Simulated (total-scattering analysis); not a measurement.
# Picking out the neighbours of Se in liquid ZnSe

600 atoms of liquid ZnSe at 1800 K were simulated by classical molecular dynamics, Stillinger-Weber II-VI potential (Zhou et al., Phys. Rev. B 88, 085309 (2013)). The density is 5.10 g/cm³, the mean pressure 3.2 GPa at fixed volume. All curves are averages over 8.4 ps. How it was made: 600 atoms placed at random at 5.1 g/cm³, melted at 2600 K for 8 ps, cooled at 50 K/ps. Whether it lies above its melting point isn't tested. F(Q) was worked out twice from the same atoms, with all Se as ⁷⁶Se and as ⁸²Se.

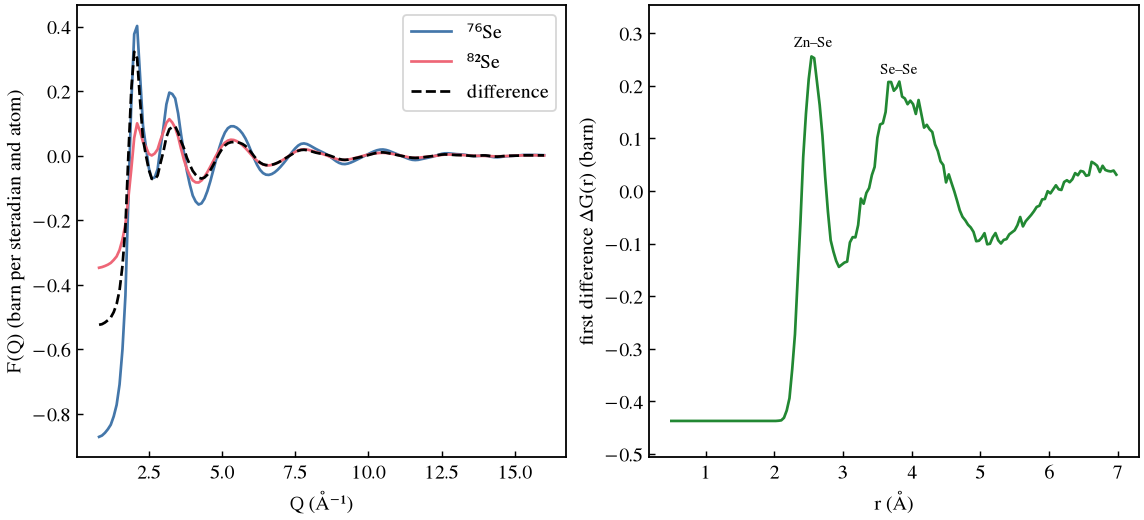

⁷⁶Se scatters neutrons with a length of 12.20 fm, ⁸²Se with 6.34 fm. All other atoms scatter as before, so in the difference of the two F(Q) every pair without Se cancels. What is left weighs Se–Se with 62 % and Zn–Se with 38 %. The right panel shows the same difference by distance, taken straight from the pair functions: a peak at 2.56 Å for Zn–Se and one at 3.81 Å for Se–Se.

Run time: 2 min on 1 thread of AMD EPYC 7R43 (Zen 3), shared host (LAMMPS, dynamics of 91766 steps in all, ZnSe, 600 atoms).
